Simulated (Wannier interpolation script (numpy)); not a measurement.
# How Hf turns charge current into spin current

Hafnium (Hf), hexagonal, space group P6₃/mmc (No. 194), with a = 3.197 Å and c = 5.058 Å. The run is a PBE calculation with spin–orbit coupling in Quantum ESPRESSO; Wannier functions (5 × 5 × 3 k-points) carry it to the 90 × 90 × 54 points of the sum, with Fermi occupations at 300 K. In σ^z_xy the upper letter is the direction of the spin, the lower ones those of current and field. The unit, (ħ/e) S/cm, gives half the numbers of ħ/2e. Here x lies along a and z along c.

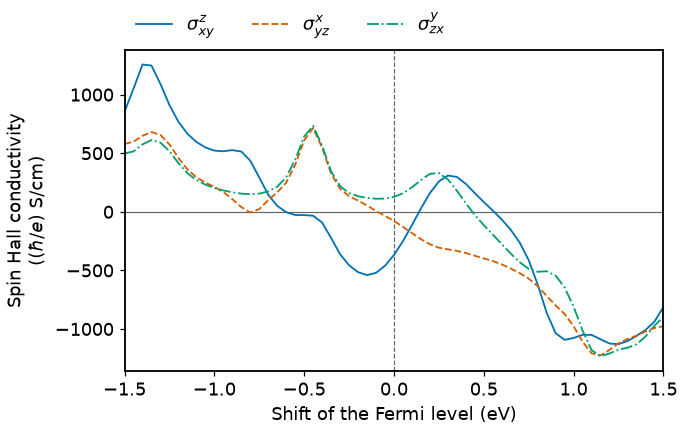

The component σ^z_xy of the neutral crystal, at zero shift, is −370 (ħ/e) S/cm. It is sensitive to the filling: within 0.1 eV to either side it ranges from −522 to −115 (ħ/e) S/cm. σ^z_xy changes sign at about −0.60, +0.15 and +0.55 eV. σ^z_xy lies farthest from zero at −1.40 eV, with 1260 (ħ/e) S/cm. Other potentials or Wannier functions can move such values by a tenth or more. Small kinks in the curve can come from the finite mesh. The other components shown are σ^x_yz = −79 and σ^y_zx = 126 (ħ/e) S/cm at the Fermi level, so the response depends on how spin and current lie to the crystal axes. The shift moves the filling alone; the bands stay those of the pure crystal. The sum holds the intrinsic contribution only, without scattering.

Wall times in the study that this comes from, which may hold more runs than are used here (PBE, spin-orbit, Hf, 2 atoms, cutoff 666.7 eV), on shared hosts:

| program | run | k-mesh | hardware | wall time |
| --- | --- | --- | --- | --- |
| Quantum ESPRESSO's pw.x | SCF | 8×8×4 | 4 MPI ranks of AMD EPYC 9R14 (Zen 4) | 25 s |
| Quantum ESPRESSO's pw.x | states at fixed density | 5×5×3 | 4 MPI ranks of AMD EPYC 9R14 (Zen 4) | 86 s |
| Wannier interpolation script | sums over meshes up to 90×90×54 | 5×5×3 | 4 threads of AMD EPYC 9R14 (Zen 4) | 51 s |

Each time is that of one step. Some steps read the files of earlier runs, which need not all be listed here.
